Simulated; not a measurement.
# Single-point calculation of BaTiO₃

BaTiO₃ (R3m, 5 atoms in the cell), computed with DFT PBE, scalar-relativistic, plane waves, PAW, spin-polarised.

The structure derives from an entry of the Crystallography Open Database. Figures and captions count atoms from 1; the log counts them from 0 in places.

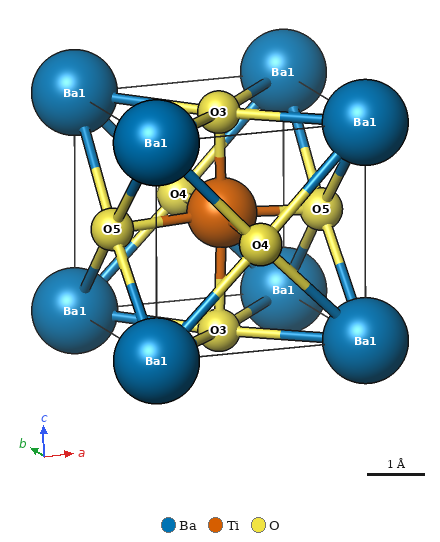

The structure as given in the input (ball-and-stick view of the cell of the calculation, seen slightly off an axis; atoms are numbered from 1 in the order of the input). An atom can appear more than once, as a periodic image.

Input
```yaml
crystal:
  lattice:
    - [2.8276681575, 1.6325549719, 2.317731608]
    - [-2.8276681575, 1.6325549719, 2.317731608]
    - [0.0, -3.2651099438, 2.317731608]
  atoms:
    - { symbol: Ba, position: [0.0, 0.0, 0.0] }
    - { symbol: Ti, position: [0.514, 0.514, 0.514], spin: 1.0 }
    - { symbol: O, position: [0.4916, 0.4916, 0.9815] }
    - { symbol: O, position: [0.4916, 0.9815, 0.4916] }
    - { symbol: O, position: [0.9815, 0.4916, 0.4916] }
basis:
  ecutwfc: 420
kpoints:
  mp_grid: { grid: [6, 6, 6] }
hamiltonian:
  xc: pbe
scf:
  occupations: { method: gaussian, width: 0.1 }
  lower_state_search: "off"
output:
  forces: true
  stress: true
  eigenvalues: true
  populations: true
magnetization:
  spin_polarized: true
```

Run on 2 threads of Arm Neoverse V1, 24 GiB of memory available, shared host.

Launch command:
```bash
dft run input.yaml --threads 2 --pin off --max-ram 5120MiB --backend cpu --events-out ev --progress --plain --runs-dir out
```

What the program printed
```
Engine: dft, aarch64-unknown-linux-gnu
Pseudopotentials: kind: paw
Pseudopotential: Ba, paw, valence charge 10, recommended cutoff 420 eV (normal), Ba.paw
Pseudopotential: Ti, paw, valence charge 12, recommended cutoff 420 eV (normal), Ti.paw
Pseudopotential: O, paw, valence charge 6, recommended cutoff 420 eV (normal), O.paw
Functional definition: PBE
  parameter kappa = 0.804
  parameter beta = 0.06672455060314922
  exchange = pbe_x(kappa = kappa, mu = beta*pi^2/3)
  correlation = pbe_c(beta = beta)
Crystal: 5 atoms, lattice volume = 64.196 Å³
Basis set: ecut = 420 eV, 1237 PW (Γ), exchange–correlation on 54×54×54 points (8 copies of the dense FFT grid, shifted against one another)
Bands: 26, of which v1, the nominal top of the filled ones, is band 20 counted from 1 (19 counted from 0)
Symmetry: 6 space group operations
Space group: R3m (ITA 160), of the structure as read, at distance tolerance 4.0e-5 Å
Magnetic group: BNS 160.65 (UNI 1295), of the structure as read, at distance tolerance 4.0e-5 Å
k-points: 32 of 216 (time reversal used)
Non-local potential: Ba, projectors of the file, l = 0: 3, l = 1: 2, l = 2: 2, l = 3: 2
Non-local potential: Ti, projectors of the file, l = 0: 3, l = 1: 2, l = 2: 3, l = 3: 1
Non-local potential: O, projectors of the file, l = 0: 2, l = 1: 2, l = 2: 1
PAW form: soft (Blöchl's): semilocal exchange-correlation on the pseudo side does not see the compensation charge
PAW one-centre angular grid: Ba, 194 points (default); XC on 64 Gauss nodes
PAW one-centre angular grid: Ti, 590 points (default); XC on 64 Gauss nodes
PAW one-centre angular grid: O, 110 points (default); XC on 64 Gauss nodes
Initial density: superposition of atomic densities (chi_scale 0.1, normalization cell, long waves kept (reshape's long-wave potential 0.00 eV rms))
Starting moments: Σ|m| = 1 μB on 1 of 5 sites
Initial wavefunctions: pseudopotential atomic-orbital guess
Functional: x = pbe(κ = 0.804, μ = 0.2195149727645171), c = pbe(β = 0.06672455060314922)
SCF iter   1: F=—  HF=-10159.717063 eV  |F-HF|=—  |Δ(HF+E_count)|=         —  Δρ=4.68e-2 (↑4.68e-2 ↓3.14e-2)  dr2=1.68e0  dr2_m=5.80e-1  M=0.000 μB ∫|m|=0.229 μB  β_m=0.30  ethr=3.10e-3  ⟨swp⟩=6.9  Hψ=8726  notcnv=0
preconditioner: auto → Resta (q_TF=auto, 2.521 Å⁻¹)  ε∞=5.5  [insulator: Δε(μ)=2.466 eV  Ē_g=11.982 eV  σ=0.100 eV  W_gap=1.00  n_scr=18 (ndim 8)  ℏωp=25.4 eV  f_vac=0.000  D(μ)=0.00/eV (n_scr^D=0)  ε∞_Penn≈5.5]
spin=Collinear: Resta preconditioning applied to the charge; magnetization (m = ρ↑ − ρ↓) channel mixes plain (no charge-response kernel on spin).
SCF iter   2: F=—  HF=-10159.612943 eV  |F-HF|=—  |Δ(HF+E_count)|=   1.04e-1  Δρ=3.14e-2 (↑3.14e-2 ↓2.48e-2)  dr2=8.10e-1  dr2_m=3.00e-1  M=0.000 μB ∫|m|=0.197 μB  β_m=0.30  ethr=3.10e-3  ⟨swp⟩=2.0  Hψ=2448  notcnv=0  defer=110
SCF iter   3: F=—  HF=-10159.541079 eV  |F-HF|=—  |Δ(HF+E_count)|=   7.19e-2  Δρ=2.00e-2 (↑1.39e-2 ↓2.00e-2)  dr2=8.06e-2  dr2_m=1.54e-1  M=0.000 μB ∫|m|=0.174 μB  β_m=0.30  ethr=2.02e-3  ⟨swp⟩=3.1  Hψ=3603  notcnv=0  defer=112
SCF iter   4: F=—  HF=-10159.559341 eV  |F-HF|=—  |Δ(HF+E_count)|=   1.83e-2  Δρ=1.24e-2 (↑1.24e-2 ↓1.24e-2)  dr2=1.52e-2  dr2_m=8.55e-2  M=0.000 μB ∫|m|=0.134 μB  β_m=0.30  ethr=2.01e-4  ⟨swp⟩=2.0  Hψ=2959  notcnv=0  defer=112
SCF iter   5: F=—  HF=-10159.573446 eV  |F-HF|=—  |Δ(HF+E_count)|=   1.41e-2  Δρ=9.75e-3 (↑8.18e-3 ↓9.75e-3)  dr2=4.11e-3  dr2_m=4.64e-2  M=0.000 μB ∫|m|=0.109 μB  β_m=0.30  ethr=3.79e-5  ⟨swp⟩=2.1  Hψ=2424  notcnv=0  defer=112
SCF iter   6: F=—  HF=-10159.581128 eV  |F-HF|=—  |Δ(HF+E_count)|=   7.68e-3  Δρ=6.81e-3 (↑6.81e-3 ↓6.54e-3)  dr2=6.53e-4  dr2_m=2.59e-2  M=0.000 μB ∫|m|=0.086 μB  β_m=0.30  ethr=1.03e-5  ⟨swp⟩=1.7  Hψ=2336  notcnv=0  defer=112
SCF iter   7: F=—  HF=-10159.585752 eV  |F-HF|=—  |Δ(HF+E_count)|=   4.62e-3  Δρ=5.05e-3 (↑4.86e-3 ↓5.05e-3)  dr2=5.67e-5  dr2_m=1.44e-2  M=0.000 μB ∫|m|=0.069 μB  β_m=0.30  ethr=1.63e-6  ⟨swp⟩=2.0  Hψ=2783  notcnv=0  defer=112
Mixer restart at iter 7: flushing history
spin-set hold released at iteration 7 (site moments contracting): the magnetisation degrees of freedom join the quasi-Newton model from the next iteration; the mixer history was flushed
SCF iter   8: F=—  HF=-10159.587936 eV  |F-HF|=—  |Δ(HF+E_count)|=   2.18e-3  Δρ=3.73e-3 (↑3.73e-3 ↓3.71e-3)  dr2=1.10e-5  dr2_m=8.14e-3  M=0.000 μB ∫|m|=0.056 μB  β_m=0.65  ethr=1.42e-7  ⟨swp⟩=2.3  Hψ=2799  notcnv=0  defer=112
SCF iter   9: F=—  HF=-10159.591008 eV  |F-HF|=—  |Δ(HF+E_count)|=   3.07e-3  Δρ=7.63e-4 (↑2.14e-4 ↓7.63e-4)  dr2=4.85e-4  dr2_m=7.63e-5  M=0.000 μB ∫|m|=0.010 μB  β_m=0.59  ethr=2.74e-8  ⟨swp⟩=3.1  Hψ=3805  notcnv=0  defer=112
SCF iter  10: F=—  HF=-10159.590946 eV  |F-HF|=—  |Δ(HF+E_count)|=   6.14e-5  Δρ=3.51e-4 (↑3.51e-4 ↓2.06e-4)  dr2=2.15e-5  dr2_m=4.38e-5  M=0.000 μB ∫|m|=0.007 μB  β_m=0.79  ethr=2.74e-8  ⟨swp⟩=3.0  Hψ=3232  notcnv=0  defer=112
SCF iter  11: F=—  HF=-10159.591746 eV  |F-HF|=—  |Δ(HF+E_count)|=   7.99e-4  Δρ=1.05e-4 (↑7.62e-5 ↓1.05e-4)  dr2=5.42e-7  dr2_m=4.66e-6  M=0.000 μB ∫|m|=0.003 μB  β_m=0.89  ethr=2.74e-8  ⟨swp⟩=2.3  Hψ=2832  notcnv=0  defer=112
SCF iter  12: F=—  HF=-10159.591749 eV  |F-HF|=—  |Δ(HF+E_count)|=   3.02e-6  Δρ=2.14e-5 (↑2.14e-5 ↓6.18e-6)  dr2=2.23e-7  dr2_m=6.29e-8  M=0.000 μB ∫|m|=0.000 μB  β_m=0.78  ethr=1.36e-9  ⟨swp⟩=2.7  Hψ=3114  notcnv=0  defer=112
iter 13 did not close the SCF: its close was put off for a magnetic moment that had not settled (scf_convergence_deferred on its scf_iter line)
SCF iter  13: F=-10159.591749 eV  HF=-10159.591749 eV  |F-HF|=1.63e-9  |Δ(HF+E_count)|=   4.03e-8  Δρ=2.24e-6 (↑2.24e-6 ↓1.71e-6)  dr2=1.18e-9  dr2_m=1.69e-9  M=0.000 μB ∫|m|=0.000 μB  β_m=0.83  ethr=2.50e-10  ⟨swp⟩=11.5  Hψ=8906  notcnv=0
iter 14 did not close the SCF: its close was put off for a magnetic moment that had not settled (scf_convergence_deferred on its scf_iter line)
SCF iter  14: F=-10159.591749 eV  HF=-10159.591749 eV  |F-HF|=4.37e-11  |Δ(HF+E_count)|=   2.55e-9  Δρ=5.09e-7 (↑4.85e-7 ↓5.09e-7)  dr2=1.90e-10  dr2_m=1.00e-10  M=0.000 μB ∫|m|=0.000 μB  β_m=0.92  ethr=2.95e-12  ⟨swp⟩=1.0  Hψ=4593  notcnv=0
SCF iter  15: F=-10159.591749 eV  HF=-10159.591749 eV  |F-HF|=1.82e-12  |Δ(HF+E_count)|=  1.71e-10  Δρ=6.12e-8 (↑5.04e-8 ↓6.12e-8)  dr2=5.59e-12  dr2_m=5.86e-13  M=0.000 μB ∫|m|=0.000 μB  ethr=1.00e-12  ⟨swp⟩=1.0  Hψ=4424  notcnv=0
WARN: the starting moments were not kept: the SCF closed with an absolute magnetisation of 7.3e-7 μB, where they sum to 1 μB in size (1 site). That is at most 0.1 of that sum. Measured as dr2_m measures the in/out step, that magnetisation stands 1.1e-13 eV from none, at or under the dr2_threshold of 1.0e-7 eV: it is no larger than a step whose dr2_m would equal this threshold. The system may hold no moment; this SCF shows only that its start led to no more than that. To try another start: raise the starting moments (crystal.atoms[].spin, magnetization.per_species, magnetization.initial_magnetization, or on a non-collinear deck that types none of these the spinor_matrix: blocks that start its atoms; where the total moment is fixed, keep their sum and leave initial_magnetization as it is; typed ones take the place of any that the run laid by itself, positive ones on a crystal's lanthanoids without a Hubbard term where scf.initial_density.shell_occupations: [] is typed) or, if the notice of its spin-set hold's release reads "site moments contracting" or "site moments show no strong build", lengthen the hold (scf.mixing.spin_hold: { on: { confirm: 4 } }). Each may lead to a state that holds a moment. A second SCF, from the converged charge density, with the starting moments and any scf.initial_density.shell_occupations laid on it anew, would have followed, and was not run: the deck does not ask for one (magnetization.retry_lost_moments is false, the default). To let it run, set magnetization.retry_lost_moments: true and run the deck again, where that key's refused combinations let it; where memory then withholds it, that run's warning says so.
SCF 1 converged in 15 iterations: F = -10159.591749 eV  dr2 = 5.59e-12
  greatest PAW one-centre occupation: 0.999 electrons in one spin orbital (limit 2), on the Ti atom at site 1 (counted from 0), in its partial waves of l = 0
```

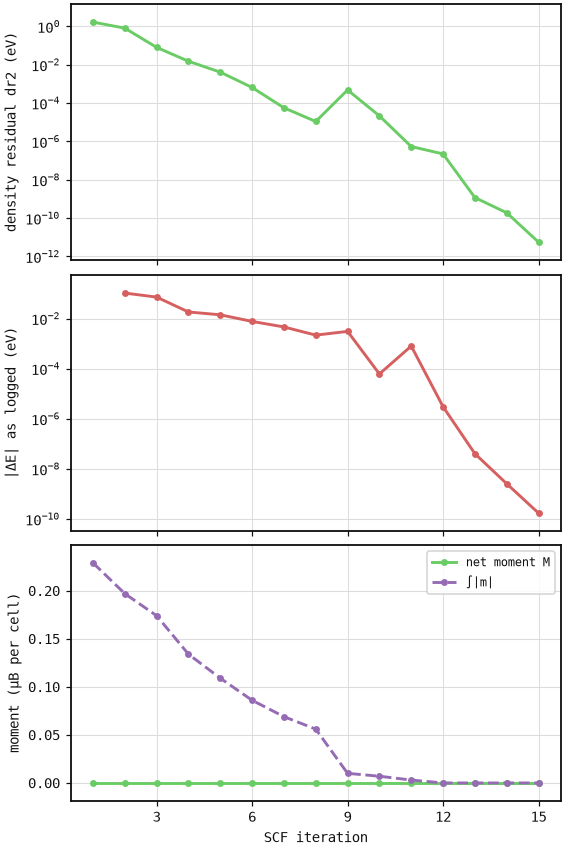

Convergence of the self-consistent field: density residual dr2, size of the energy change and magnetic moment against the SCF iteration. The residual comes down, with one marked jump up, by a factor of about 40, at step 9. The net moment stays at 0.0 μB per cell, and ∫|m| falls to zero.

```
SCF converged after 15 iterations
Magnetization: 0.0000 μB (20.0000 up, 20.0000 down)
Absolute magnetization: 0.0000 μB (∫|ρ↑−ρ↓|, with the PAW one-centre terms)
Spin contamination: 0.0000 ħ² per cell (⟨S²⟩ above its minimum at these occupations)
Per-site moments (μB) at R_I (Å): [(7.700163029706266e-9, 1.150077646703902), (-1.6050498164119749e-7, 0.7737503776574036), (9.274044679880629e-8, 0.7737503776574036), (9.274044667453621e-8, 0.7737503776574038), (9.274044655206451e-8, 0.7737503776574038)]
Free energy (F): -10159.591749 eV
Harris-Foulkes:  -10159.591749 eV  (|F-HF|=1.82e-12)
Internal energy: -10159.591749 eV  (E = F + TS)
E sigma→0 (E₀):  -10159.591749 eV
Fermi energy:    11.440538 eV
--- Per-component energies (eV) ---
  E_band       = -139.637309
  E_kinetic    = 972.032593
  E_local      = -2119.739947  (includes V_loc(G=0)·N_el)
  E_nonlocal   = 203.954503
  E_hartree    = 830.236149
  E_xc         = -491.879507
  E_vxc        = -546.683641  (∫ρ·V_xc dr)
  E_paw        = -6745.042575  (= ΣΔE_a)
  E_vpaw       = -309.680466  (= ΣTr[D̂ρ^β])
  E_aug_tail   = 0.007346  (compensation charges beyond the density's cutoff)
  E_ewald      = -2809.160310
  E_smearing   = -0.000000  (= −TS)
  E_closure    = 0.000000  (closes the sum)
  Σ components = -10159.591749   (vs F -10159.591749, Δ=0.00e0)
--- Forces (eV/Å), atoms counted from 1 ---
  atom   1  Ba     0.00000000     0.00000000     0.09326185
  atom   2  Ti     0.00000000     0.00000000    -0.06077257
  atom   3  O      0.00000000    -0.18084553    -0.01082957
  atom   4  O     -0.15661682     0.09042276    -0.01082957
  atom   5  O      0.15661682     0.09042276    -0.01082957
  max |Σ_I F_I| component: 5.73e-7 eV/Å
--- Stress (GPa, compression-positive) ---
        5.099547      -0.000000       0.000000
       -0.000000       5.099547      -0.000000
        0.000000      -0.000000       4.830402
  P = ⅓ Tr σ = 5.0098 GPa (50.098 kbar)
--- Band table (eV; the first three rows and the last of 64) ---
  k-point 0 ↑: bands = ["-45.9672", "-22.2370", "-22.2370", "-22.2334", "-14.3921", "-6.5394", "-5.8791", "-5.8791", "0.4179", "0.4179", "0.4196", "8.0610", "8.0610", "8.0680", "8.9302", "8.9302", "9.1536", "9.7647", "9.8914", "9.8914", "12.6448", "12.6448", "12.7787", "14.7688", "14.7688", "15.4272"]
  k-point 1 ↑: bands = ["-45.9669", "-22.2493", "-22.2365", "-22.2339", "-14.3625", "-6.5609", "-5.8710", "-5.8523", "0.4578", "0.4594", "0.5220", "7.6125", "7.9819", "7.9953", "8.6562", "8.6879", "8.9952", "9.3477", "9.7701", "9.7899", "12.6905", "13.0187", "13.0466", "14.7656", "15.3876", "15.9035"]
  k-point 2 ↑: bands = ["-45.9665", "-22.2755", "-22.2354", "-22.2329", "-14.3023", "-6.6855", "-5.8545", "-5.6985", "0.5405", "0.5446", "0.7247", "6.7743", "7.7395", "7.7528", "8.3137", "8.3539", "8.7033", "8.8087", "9.4720", "9.5503", "12.7579", "13.7011", "13.7856", "14.7527", "16.1838", "16.8904"]
  k-point 31 ↓: bands = ["-45.9645", "-22.2835", "-22.2835", "-22.2796", "-14.1284", "-5.6615", "-5.6525", "-5.6525", "-0.2974", "-0.2974", "-0.2920", "5.9410", "6.5935", "6.5935", "7.9120", "7.9120", "7.9498", "10.2238", "10.2238", "10.2387", "14.6293", "14.7616", "14.7616", "16.9633", "16.9633", "17.1428"]
--- Löwdin populations: 5 sites ---
  site symbol       q [e]    m [muB]
     0     Ba      8.2261     0.0000
     1     Ti     10.8127    -0.0000
     2      O      6.8689     0.0000
     3      O      6.8689     0.0000
     4      O      6.8689     0.0000
  spilling = 0.008865 (of n_electrons = 40.000000)
```

File populations.tsv
```
# site	symbol	l	j	q_up	q_dn
# orbitals = lowdin
# n_electrons = 40.000000
# spilling = 0.008865
0	Ba	0_5S	-	0.961610	0.961610
0	Ba	0_6S	-	0.177536	0.177536
0	Ba	1_5P	-	2.973899	2.973899
1	Ti	0_3S	-	0.954275	0.954275
1	Ti	0_4S	-	0.248542	0.248542
1	Ti	1_3P	-	2.992161	2.992161
1	Ti	2_3D	-	1.211381	1.211381
2	O	0_2S	-	0.898454	0.898454
2	O	1_2P	-	2.535978	2.535978
3	O	0_2S	-	0.898454	0.898454
3	O	1_2P	-	2.535978	2.535978
4	O	0_2S	-	0.898454	0.898454
4	O	1_2P	-	2.535978	2.535978
```

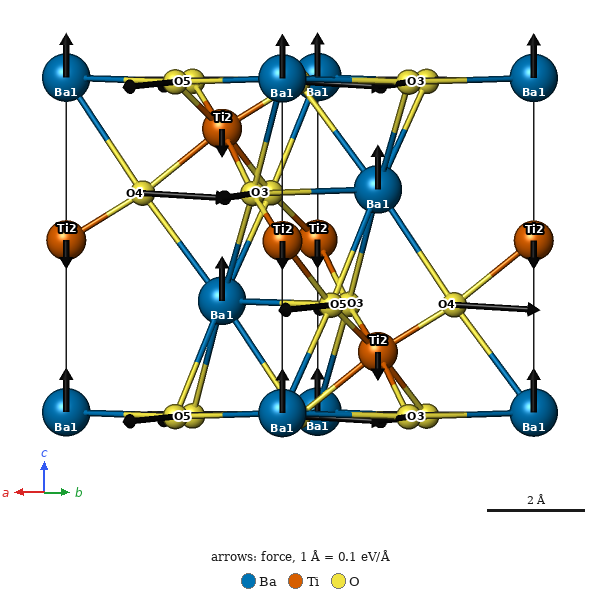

Forces on the atoms as black arrows (ball-and-stick view of the cell 3 times as large as that of the calculation, set on its symmetry axes, seen at an oblique angle; atoms are numbered from 1 in the order of the input). The largest act on all 3 O atoms (0.18 eV/Å); Ba1 (0.09 eV/Å); Ti2 (0.06 eV/Å). The geometry is not a stationary point of this energy.

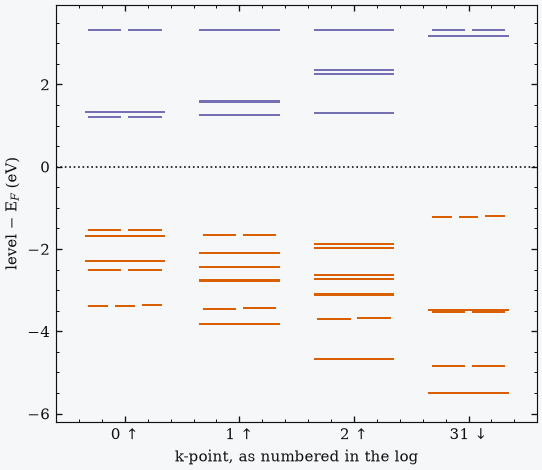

Kohn–Sham levels near the Fermi level (dotted) at the few k-points that the log prints; levels within 0.02 eV of each other stand side by side. Among these points the highest filled and lowest empty levels are 2.41 eV apart, which is the gap on the mesh.

Summary

```json
{"quantity": "outcome", "value": "converged"}
{"quantity": "space group (tolerance 0.01 Å)", "value": "R3m (160)"}
{"quantity": "electrons treated", "value": "40"}
{"quantity": "free energy", "value": "−10159.5917 eV"}
{"quantity": "Fermi energy", "value": "11.441 eV"}
{"quantity": "gap on the k-point mesh", "value": "2.41 eV"}
{"quantity": "net moment of the cell", "value": "0.00 μB"}
{"quantity": "integrated absolute moment", "value": "0.00 μB"}
{"quantity": "pressure", "value": "5.01 GPa"}
{"quantity": "largest force (length of the vector)", "value": "0.181 eV/Å"}
{"quantity": "wall time", "value": "13 s (CPU time 26 s)"}
{"quantity": "peak memory", "value": "0.43 GiB"}
```

Remarks

Warnings of the run: some starting moments were not kept. The cell is under a pressure of 5.0 GPa at this level, so it is not at its equilibrium volume.
